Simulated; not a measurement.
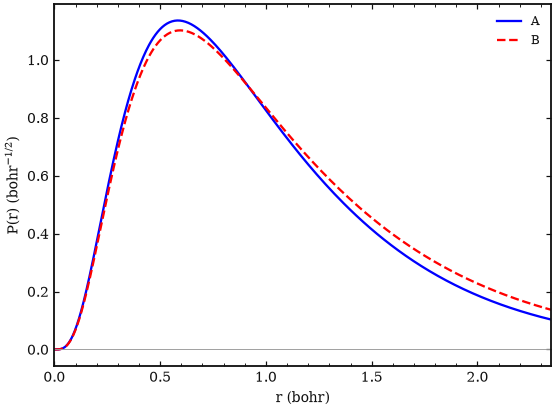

Two charge states of samarium were computed: Sm⁴⁺ in [Xe] 4f4 (high spin); Sm⁵⁺ in [Xe] 4f3 (high spin). All numbers are computed, not measured: scalar-relativistic Kohn-Sham, r2SCAN, spin-polarised, spherical densities, finite nucleus (the in-house radial solver).

The plot shows P(r) = r R(r) of the 4f up orbital in both runs (large components where relativistic).

Question: Assign A and B.

Answer: A is Sm⁵⁺ in [Xe] 4f3 (high spin) (⟨r⟩ = 0.797 bohr, eigenvalue −74.7 eV); B is Sm⁴⁺ in [Xe] 4f4 (high spin) (⟨r⟩ = 0.838 bohr, eigenvalue −53.3 eV). Fewer electrons screen less, so the orbital shrinks.

Of two timed runs behind this, the shorter needed 0.25 s of wall time and the longer 0.27 s, on one thread (processor not recorded).
